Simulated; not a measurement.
**Single-point calculation of Ca8CO**

The run: single-point calculation of Ca8CO (slab, 10 atoms in the cell). Method and program: DFT PBE, scalar-relativistic, plane waves, PAW, no spin polarisation.

The structure derives from an entry of the Crystallography Open Database. Figures and captions count atoms from 1; the log counts them from 0 in places.

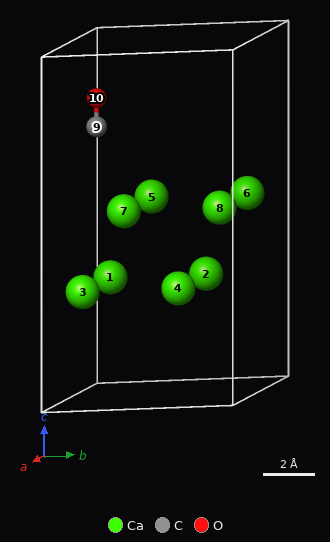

Figure 1. The structure as given in the input (ball-and-stick view of the cell of the calculation, with the vacuum cut short, seen slightly off an axis; atoms are numbered from 1 in the order of the input).

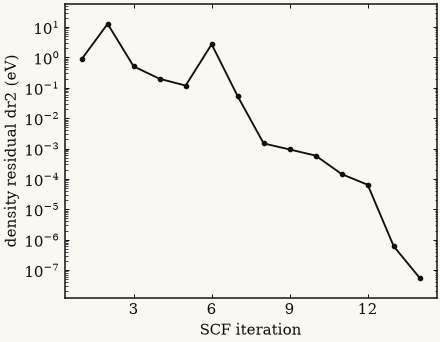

Figure 2. Convergence of the self-consistent field: density residual dr2 against the SCF iteration. The residual falls unevenly and jumps up by a factor of two or more 2 times on the way down.

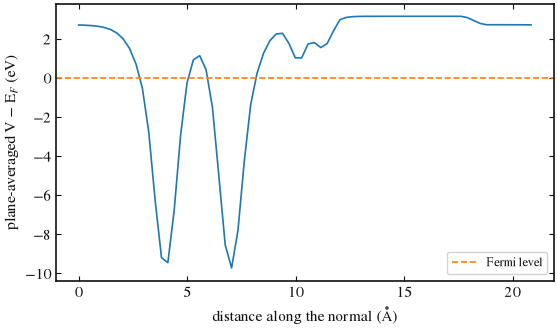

Figure 3. Plane average of the electrostatic potential energy of an electron across the cell, from the Fermi level. The vacuum level lies 3.14 eV above the Fermi level on the upper side and 2.71 eV on the lower.

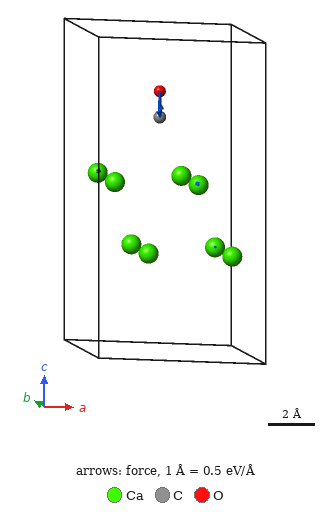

Figure 4. Forces on the atoms as blue arrows (ball-and-stick view of the cell of the calculation, with the vacuum cut short, seen slightly off an axis); the smallest are left out. The largest act on O10 (0.58 eV/Å); C9 (0.31 eV/Å). Atoms are counted from 1 in the order of the input and aren't labelled in the picture. The geometry is not a stationary point of this energy.

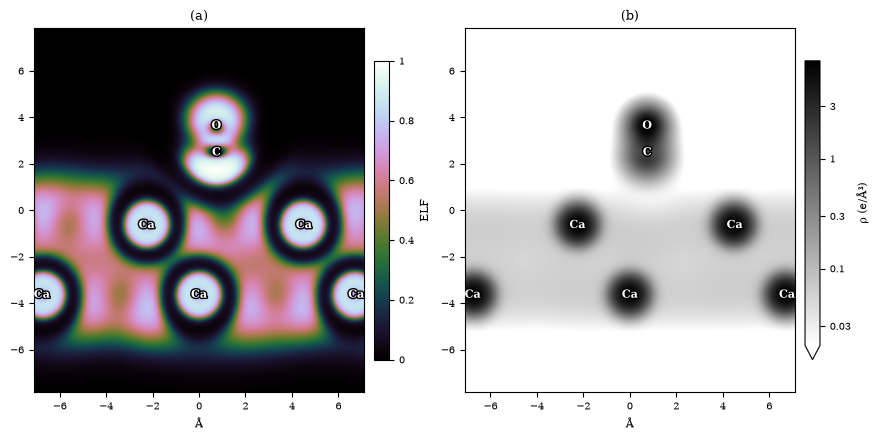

Figure 5. (a) ELF; (b) valence electron density on the (110) plane of the calculation cell, a cut from vacuum to vacuum. The plane passes through Ca, C and O nuclei. C–O (1.15 Å): the density is about 4 e/Å³ at the midpoint; the ELF peaks at about 0.85 between the atoms (inside overlapping PAW spheres, so only a guide); a multiple bond by its length, whose ELF region spreads away from the axis. Ca–Ca (3.75 Å): the density is about 0.06 e/Å³ at the midpoint; the ELF is about 0.30 at the midpoint (no localised pair between them). The density dies away to nearly zero in the vacuum. The strong features right at Ca lie inside the PAW spheres (semicore, d or f shells) and say nothing about bonding. Core electrons are frozen (PAW), so the fields are smoothed inside the atomic spheres.

The input and output of the run follow.

Input file
```yaml
crystal:
  lattice:
    - [7.8132359319, 0.0, 0.0]
    - [-3.9066179659, 6.7664608028, 0.0]
    - [0.0, 0.0, 21.1477493937]
  atoms:
    - { symbol: Ca, position: [0.3333333333, 0.1666666667, 0.1891454228] }
    - { symbol: Ca, position: [0.3333333333, 0.6666666667, 0.1891454228] }
    - { symbol: Ca, position: [0.8333333333, 0.1666666667, 0.1891454228] }
    - { symbol: Ca, position: [0.8333333333, 0.6666666667, 0.1891454228] }
    - { symbol: Ca, position: [0.1666666667, 0.3333333333, 0.3308980669] }
    - { symbol: Ca, position: [0.1666666667, 0.8333333333, 0.3308980669] }
    - { symbol: Ca, position: [0.6666666667, 0.3333333333, 0.3308980669] }
    - { symbol: Ca, position: [0.6666666667, 0.8333333333, 0.3308980669] }
    - { symbol: C, position: [0.3888888889, 0.1111111111, 0.4789043602] }
    - { symbol: O, position: [0.3888888889, 0.1111111111, 0.5332836693] }
basis:
  ecutwfc: 420
kpoints:
  mp_grid: { grid: [6, 6, 1] }
hamiltonian:
  xc: pbe
scf:
  occupations: { method: gaussian, width: 0.1 }
output:
  forces: true
  eigenvalues: true
  write_density: true
  write_potential: true
  elf: true
  volumetric_format: npy
efield:
  axis: 3
  dipole_correction: true
  ramp_width: 0.04
```

Run as:
```bash
dft run input.yaml --threads 4 --pin off --max-ram 12288MiB --backend cpu --events-out ev --progress --plain --runs-dir out
```

Output
```
Engine: dft, x86_64-unknown-linux-gnu
Pseudopotentials: kind: paw
Pseudopotential: Ca, paw, valence charge 10, recommended cutoff 420 eV (normal), Ca.paw
Pseudopotential: C, paw, valence charge 4, recommended cutoff 420 eV (normal), C.paw
Pseudopotential: O, paw, valence charge 6, recommended cutoff 420 eV (normal), O.paw
Functional definition: PBE
  parameter kappa = 0.804
  parameter beta = 0.06672455060314922
  exchange = pbe_x(kappa = kappa, mu = beta*pi^2/3)
  correlation = pbe_c(beta = beta)
Crystal: 10 atoms, lattice volume = 1118.038 Å³
Basis set: ecut = 420 eV, 21773 PW (Γ), exchange–correlation on 108×108×288 points (8 copies of the dense FFT grid, shifted against one another)
Bands: 55, of which v1, the nominal top of the filled ones, is band 45 counted from 1 (44 counted from 0)
Symmetry: 2 space group operations
Space group: Cm (ITA 8), of the structure as read, at distance tolerance 1.0e-4 Å
k-points: 13 of 36 (time reversal used)
Non-local potential: Ca, projectors of the file, l = 0: 3, l = 1: 2, l = 2: 2
Non-local potential: C, projectors of the file, l = 0: 2, l = 1: 2, l = 2: 1
Non-local potential: O, projectors of the file, l = 0: 2, l = 1: 2, l = 2: 1
PAW form: soft (Blöchl's): semilocal exchange-correlation on the pseudo side does not see the compensation charge
PAW one-centre angular grid: Ca, 110 points (default); XC on 64 Gauss nodes
PAW one-centre angular grid: C, 110 points (default); XC on 64 Gauss nodes
PAW one-centre angular grid: O, 110 points (default); XC on 64 Gauss nodes
Initial density: superposition of atomic densities (neutral atoms: chi_scale 0, normalization atom), corrected by the library's trained network
Initial wavefunctions: pseudopotential atomic-orbital guess
Functional: x = pbe(κ = 0.804, μ = 0.2195149727645171), c = pbe(β = 0.06672455060314922)
SCF iter   1: F=—  HF=-15348.852667 eV  |F-HF|=—  |Δ(HF+E_count)|=         —  Δρ=2.73e-3  dr2=8.72e-1  ethr=1.77e-3  p=-0.418 e·Å  D=-6.77e-2 V/Å  ΔV_dip=1.43 eV  dr2_dipole=3.85e-1  V_vac-E_F(+/−)=4.31/2.88 eV  ⟨swp⟩=17.8  Hψ=4963  notcnv=0
efield: sawtooth ramp at fractional position 0.8412 (placed from the atoms, in the widest stretch of the axis that holds none; the zero of the levels goes with the place), width 0.0400; the density the first Hamiltonian is built on has a dipole p = -0.418 e·Å; the dipole correction subtracts the counter field D = -6.77e-2 V/Å, which shifts the + side's vacuum level by +1.43 eV against the − side's; the planar-averaged density in the ramp window peaks in size at 2.4e-5 e/Å³
preconditioner: auto → LDOS  [metal: Δε(μ)=0.049 eV  Ē_g=3.338 eV  σ=0.100 eV  W_gap=0.27  n_scr=108 (ndim 8)  ℏωp=5.2 eV  f_vac=0.572  D(μ)=8.13/eV (n_scr^D=36)  β→1.0]
SCF iter   2: F=—  HF=-15349.068029 eV  |F-HF|=—  |Δ(HF+E_count)|=   2.15e-1  Δρ=1.30e-2  dr2=1.27e1  ethr=9.69e-4  p=0.023 e·Å  D=3.73e-3 V/Å  ΔV_dip=-0.08 eV  dr2_dipole=4.42e0  V_vac-E_F(+/−)=2.89/2.97 eV  ⟨swp⟩=5.2  Hψ=1425  notcnv=0  defer=14  recentre
SCF iter   3: F=—  HF=-15348.786401 eV  |F-HF|=—  |Δ(HF+E_count)|=   2.82e-1  Δρ=2.11e-3  dr2=5.05e-1  ethr=9.69e-4  p=-0.335 e·Å  D=-5.43e-2 V/Å  ΔV_dip=1.15 eV  dr2_dipole=1.99e-1  V_vac-E_F(+/−)=3.98/2.83 eV  ⟨swp⟩=5.9  Hψ=1449  notcnv=0  defer=7
SCF iter   4: F=—  HF=-15348.721955 eV  |F-HF|=—  |Δ(HF+E_count)|=   6.44e-2  Δρ=1.47e-3  dr2=1.97e-1  ethr=5.61e-4  p=-0.251 e·Å  D=-4.05e-2 V/Å  ΔV_dip=0.86 eV  dr2_dipole=7.61e-2  V_vac-E_F(+/−)=3.66/2.80 eV  ⟨swp⟩=2.8  Hψ=869  notcnv=0  defer=3
SCF iter   5: F=—  HF=-15348.698412 eV  |F-HF|=—  |Δ(HF+E_count)|=   2.35e-2  Δρ=1.54e-3  dr2=1.18e-1  ethr=2.19e-4  p=-0.113 e·Å  D=-1.83e-2 V/Å  ΔV_dip=0.39 eV  dr2_dipole=3.80e-2  V_vac-E_F(+/−)=3.16/2.77 eV  ⟨swp⟩=3.8  Hψ=1646  notcnv=0  defer=7
SCF iter   6: F=—  HF=-15348.813316 eV  |F-HF|=—  |Δ(HF+E_count)|=   1.15e-1  Δρ=6.30e-3  dr2=2.71e0  ethr=1.31e-4  p=-0.029 e·Å  D=-4.74e-3 V/Å  ΔV_dip=0.10 eV  dr2_dipole=8.48e-1  V_vac-E_F(+/−)=2.90/2.80 eV  ⟨swp⟩=3.9  Hψ=1043  notcnv=0  defer=6  recentre
SCF iter   7: F=—  HF=-15348.695162 eV  |F-HF|=—  |Δ(HF+E_count)|=   1.18e-1  Δρ=9.07e-4  dr2=5.27e-2  ethr=1.31e-4  p=-0.103 e·Å  D=-1.67e-2 V/Å  ΔV_dip=0.35 eV  dr2_dipole=1.47e-2  V_vac-E_F(+/−)=3.08/2.73 eV  ⟨swp⟩=3.2  Hψ=1145  notcnv=0  defer=7
SCF iter   8: F=—  HF=-15348.690009 eV  |F-HF|=—  |Δ(HF+E_count)|=   5.15e-3  Δρ=1.54e-4  dr2=1.47e-3  ethr=5.85e-5  p=-0.132 e·Å  D=-2.13e-2 V/Å  ΔV_dip=0.45 eV  dr2_dipole=3.56e-4  V_vac-E_F(+/−)=3.17/2.72 eV  ⟨swp⟩=2.1  Hψ=870  notcnv=0  defer=6
SCF iter   9: F=—  HF=-15348.690111 eV  |F-HF|=—  |Δ(HF+E_count)|=   1.02e-4  Δρ=1.21e-4  dr2=9.31e-4  ethr=1.64e-6  p=-0.131 e·Å  D=-2.12e-2 V/Å  ΔV_dip=0.45 eV  dr2_dipole=2.27e-4  V_vac-E_F(+/−)=3.16/2.71 eV  ⟨swp⟩=2.5  Hψ=1025  notcnv=0  defer=3
SCF iter  10: F=—  HF=-15348.690061 eV  |F-HF|=—  |Δ(HF+E_count)|=   4.99e-5  Δρ=8.80e-5  dr2=5.84e-4  ethr=1.03e-6  p=-0.129 e·Å  D=-2.09e-2 V/Å  ΔV_dip=0.44 eV  dr2_dipole=1.83e-4  V_vac-E_F(+/−)=3.15/2.71 eV  ⟨swp⟩=1.3  Hψ=711  notcnv=0  defer=3
SCF iter  11: F=—  HF=-15348.690007 eV  |F-HF|=—  |Δ(HF+E_count)|=   5.41e-5  Δρ=4.70e-5  dr2=1.44e-4  ethr=6.49e-7  p=-0.127 e·Å  D=-2.06e-2 V/Å  ΔV_dip=0.44 eV  dr2_dipole=4.31e-5  V_vac-E_F(+/−)=3.15/2.71 eV  ⟨swp⟩=1.5  Hψ=717  notcnv=0  defer=3
SCF iter  12: F=—  HF=-15348.690005 eV  |F-HF|=—  |Δ(HF+E_count)|=   1.89e-6  Δρ=3.14e-5  dr2=6.41e-5  ethr=1.60e-7  p=-0.127 e·Å  D=-2.06e-2 V/Å  ΔV_dip=0.43 eV  dr2_dipole=1.92e-5  V_vac-E_F(+/−)=3.15/2.71 eV  ⟨swp⟩=1.4  Hψ=712  notcnv=0  defer=3
SCF iter  13: F=—  HF=-15348.690495 eV  |F-HF|=—  |Δ(HF+E_count)|=   4.90e-4  Δρ=7.93e-6  dr2=6.10e-7  ethr=7.12e-8  p=-0.126 e·Å  D=-2.04e-2 V/Å  ΔV_dip=0.43 eV  dr2_dipole=1.01e-9  V_vac-E_F(+/−)=3.14/2.71 eV  ⟨swp⟩=2.5  Hψ=892  notcnv=0  defer=3
SCF iter  14: F=-15348.690495 eV  HF=-15348.690495 eV  |F-HF|=3.07e-9  |Δ(HF+E_count)|=   1.12e-7  Δρ=2.47e-6  dr2=5.50e-8  ethr=1.11e-10  p=-0.126 e·Å  D=-2.04e-2 V/Å  ΔV_dip=0.43 eV  dr2_dipole=9.79e-10  V_vac-E_F(+/−)=3.14/2.71 eV  ⟨swp⟩=23.6  Hψ=8024  notcnv=0
WARN: efield: at this solve's end the planar-averaged density reaches 1.25e-5 e/Å³ inside the ramp window [0.7939, 0.9285] (bound 1e-5 e/Å³); the window's nearer edge stands 5.51 Å from this solve's nearest atom along the axis. Its work functions, free energy, forces, stress, dipole, levels and responses can be off, and this figure does not tell by how much. A short vacuum, a low `basis.ecutwfc` or `basis.ecutrho_ratio` and negative occupations (`scf.occupations.method`) can put density there. See the manual's quickstart, § The vacuum guard
SCF 1 converged in 14 iterations: F = -15348.690495 eV  dr2 = 5.50e-8
  greatest PAW one-centre occupation: 0.996 electrons in one spin orbital (limit 2), on the Ca atom at site 2 (counted from 0), in its partial waves of l = 0
WARN: The output density's exchange-correlation potential varies sharply where the density is thin. Do not read a vacuum level from v_tot or v_xc, or from such a field of the output density. On a cell that repeats whose density bears no net charge and no dipole along the vacuum's axis use v_es (v_loc + v_h of the components); under efield.dipole_correction with no amplitude use v_es + v_field, which holds any external_charges[].barrier, or the levels of the report's work_function block, which leave it out; under a non-zero efield.amplitude the vacuum is tilted and has no level; on a cell that repeats and bears such a dipole with no correction it is tilted too, and efield.dipole_correction with no amplitude gives each side of its ramp a level where efield: is served; in a cell that repeats whose density bears a net charge (total_charge, or a fill off its count) it is curved and has none; of a slab under crystal.periodic whose density bears no net charge use v_es, which has a level on each side, short of where the two are joined; of another it falls or rises all the way out and has none; of a slab beside external_charges read slab_vacuum_level instead, which it has where they leave it neutral. The grid or the basis barely resolves most such structure, and the values can differ between equally converged runs; as a rule a tighter scf.convergence.dr2_threshold does not remove it. Where the density itself ripples (under the LDA too) a higher basis.ecutwfc lessens it. The files hold the spikes' plane waves up to the density's cutoff. Files: v_tot_of_output_density and the like, and their columns of v_z.tsv (output.write_potential); v_xc_of_output_density and the like, and their columns of v_comp_z.tsv (output.write_potential_components). Measured: with its Gaussian average of σ = 0.25 Å subtracted twice, the exchange-correlation potential is over 0.1 eV at 172 of the grid points where the equally averaged density (valence and model cores) is under 1e-3 e/Å³, and 0.472 eV at the most among them, at an averaged density of 1.8e-7 e/Å³. See output.write_potential in the manual, Limitations
SCF converged after 14 iterations
Free energy (F): -15348.690495 eV
Harris-Foulkes:  -15348.690495 eV  (|F-HF|=3.07e-9)
Internal energy: -15348.638219 eV  (E = F + TS)
E sigma→0 (E₀):  -15348.664357 eV
Entropy (-TS):   -0.052276 eV (-5.228 meV/atom)
Fermi energy:    -0.227548 eV
Dipole field:    D = -0.020377 V/Å  (p = -0.125903 e·Å, saw-weighted, corrected)
Work function:   Φ+ = 3.1423 eV   Φ− = 2.7113 eV
Levels:          The Fermi level and band energies are counted from a zero that moves with the ramp; work functions are not
Vacuum region:   at the solve's end the planar-averaged density reaches 1.25e-5 e/Å³ inside the ramp window [0.7939, 0.9285] (bound 1e-5 e/Å³)
--- Per-component energies (eV) ---
  E_band       = -1959.704807
  E_kinetic    = 2455.513431
  E_local      = -28749.873361  (includes V_loc(G=0)·N_el)
  E_nonlocal   = 587.491867
  E_hartree    = 12903.104708
  E_xc         = -1201.848356
  E_vxc        = -1498.881726  (∫ρ·V_xc dr)
  E_paw        = -7122.478946  (= ΣΔE_a)
  E_vpaw       = -557.332543  (= ΣTr[D̂ρ^β])
  E_aug_tail   = 0.002391  (compensation charges beyond the density's cutoff)
  E_efield     = 0.001283  (sawtooth field / dipole correction)
  E_vefield    = -2.838232  (∫n·V_field dr)
  E_ewald      = 5779.448764
  E_smearing   = -0.052276  (= −TS)
  E_closure    = -0.000000  (closes the sum)
  Σ components = -15348.690495   (vs F -15348.690495, Δ=0.00e0)
--- Forces (eV/Å), atoms counted from 1 ---
  atom   1  Ca     0.01287635    -0.00743416    -0.01904227
  atom   2  Ca    -0.01303411     0.01443725     0.02709877
  atom   3  Ca    -0.01902008     0.00406924     0.02709877
  atom   4  Ca     0.02200576    -0.01270503     0.03320529
  atom   5  Ca    -0.00503862     0.00290905     0.00972890
  atom   6  Ca     0.02493207     0.07236179     0.08633950
  atom   7  Ca    -0.05020112    -0.05777270     0.08633950
  atom   8  Ca     0.00551068    -0.00318159     0.01566493
  atom   9  C      0.03893912    -0.02248151     0.31112215
  atom  10  O     -0.01697575     0.00980095    -0.57758938
  max |Σ_I F_I| component: 3.38e-5 eV/Å
--- Band table (eV; the first three rows and the last of 13) ---
  k-point 0: bands = ["-42.6146", "-42.6075", "-42.6004", "-42.5957", "-42.5931", "-42.5851", "-42.5814", "-42.5755", "-25.9046", "-23.7064", "-23.6755", "-23.6695", "-23.6656", "-23.6496", "-23.6442", "-23.6422", "-23.6084", "-23.5967", "-23.5927", "-23.5897", "-23.5834", "-23.5802", "-23.5791", "-23.5419", "-23.5407", "-23.5335", "-23.5156", "-23.5143", "-23.5091", "-23.5050", "-23.5037", "-23.4887", "-23.4887", "-11.0606", "-8.5925", "-8.5762", "-6.4470", "-3.8961", "-2.3840", "-1.1173", "-1.1126", "-1.0892", "-0.9305", "-0.9178", "-0.9129", "-0.1865", "-0.0561", "-0.0305", "-0.0244", "0.1003", "0.2643", "0.3483", "0.4016", "0.4096", "0.4096"]
  k-point 1: bands = ["-42.6141", "-42.6078", "-42.6001", "-42.5959", "-42.5931", "-42.5849", "-42.5817", "-42.5755", "-25.9046", "-23.7044", "-23.6778", "-23.6692", "-23.6632", "-23.6481", "-23.6439", "-23.6364", "-23.6086", "-23.5940", "-23.5897", "-23.5880", "-23.5812", "-23.5781", "-23.5750", "-23.5449", "-23.5415", "-23.5333", "-23.5199", "-23.5168", "-23.5121", "-23.5086", "-23.5052", "-23.4952", "-23.4900", "-11.0606", "-8.5927", "-8.5763", "-6.4457", "-3.7934", "-2.2853", "-1.6990", "-1.2990", "-1.2792", "-0.6748", "-0.6532", "-0.6187", "-0.1785", "-0.1118", "-0.0911", "-0.0235", "0.1438", "0.2640", "0.3880", "0.4139", "0.4231", "0.4440"]
  k-point 2: bands = ["-42.6128", "-42.6088", "-42.5992", "-42.5966", "-42.5932", "-42.5845", "-42.5825", "-42.5756", "-25.9046", "-23.6989", "-23.6835", "-23.6684", "-23.6602", "-23.6448", "-23.6404", "-23.6256", "-23.6100", "-23.5888", "-23.5862", "-23.5798", "-23.5735", "-23.5710", "-23.5637", "-23.5515", "-23.5448", "-23.5319", "-23.5306", "-23.5271", "-23.5227", "-23.5138", "-23.5115", "-23.5043", "-23.4934", "-11.0606", "-8.5930", "-8.5765", "-6.4431", "-3.4920", "-2.3939", "-1.9949", "-1.4603", "-1.4388", "-1.0017", "-0.3801", "-0.3107", "-0.1328", "-0.0963", "-0.0469", "0.1096", "0.1994", "0.3111", "0.3768", "0.4251", "0.4788", "0.5458"]
  k-point 12: bands = ["-42.6133", "-42.6074", "-42.5993", "-42.5957", "-42.5950", "-42.5855", "-42.5814", "-42.5757", "-25.9046", "-23.6971", "-23.6802", "-23.6706", "-23.6669", "-23.6377", "-23.6330", "-23.6264", "-23.6094", "-23.5926", "-23.5861", "-23.5688", "-23.5668", "-23.5619", "-23.5550", "-23.5494", "-23.5438", "-23.5428", "-23.5340", "-23.5333", "-23.5265", "-23.5262", "-23.5159", "-23.5090", "-23.4937", "-11.0606", "-8.5927", "-8.5770", "-6.4421", "-3.0377", "-2.9826", "-1.6127", "-1.5201", "-1.5183", "-1.4509", "-0.2805", "-0.1665", "-0.1382", "0.0278", "0.0390", "0.1433", "0.1543", "0.2451", "0.4129", "0.4426", "0.5573", "0.7522"]
```

Results in brief

- outcome: converged
- electrons treated: 90
- free energy: −15348.6905 eV
- work function, top face: 3.14 eV
- work function, bottom face: 2.71 eV
- Fermi energy: −0.228 eV
- gap on the k-point mesh: none (metallic)
- work function (upper face): 3.14 eV
- largest force (length of the vector): 0.578 eV/Å
- hardware: 4 threads of AMD EPYC (Zen 4), 24 GiB of memory available, shared host
- wall time: 18 s (CPU time 70 s)
- peak memory: 2 GiB

Warnings of the run: the density in the vacuum is higher than it should be, so vacuum levels may be off; the exchange-correlation potential is rough where the density is thin.
